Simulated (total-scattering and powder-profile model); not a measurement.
# From distances to a structure

The pair distribution function below belongs to a cubic compound of sodium and chlorine in the ratio 1 : 1. It was computed for neutrons, with data up to Q = 22 Å⁻¹. What is the structure, and how long is the edge of its cell?

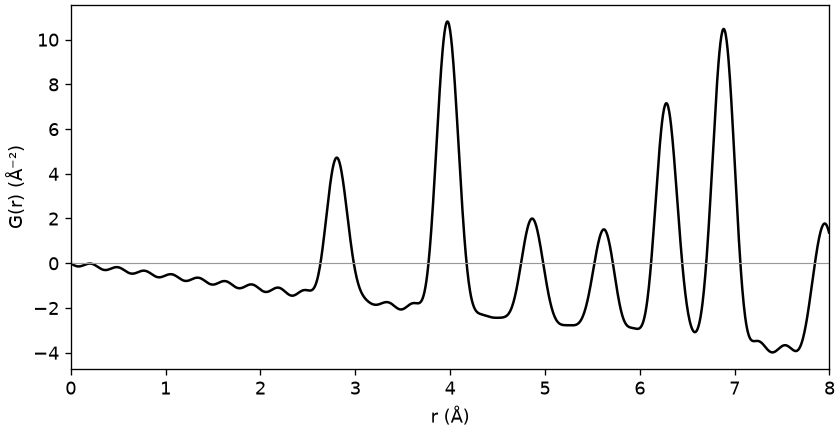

**Solution.** The first three peaks stand at 2.80 Å, 3.97 Å and 4.86 Å, in the ratio 1 : 1.42 : 1.74. For a compound AB the common cubic types give 1 : √2 : √3 (rock salt), 1 : 1.63 : 1.91 (zinc blende) and 1 : 1.15 : 1.63 (caesium chloride), so this is rock salt. The edge is a = 2r₁ = 5.60 Å; the structure of NaCl used for the curve has 5.620 Å.
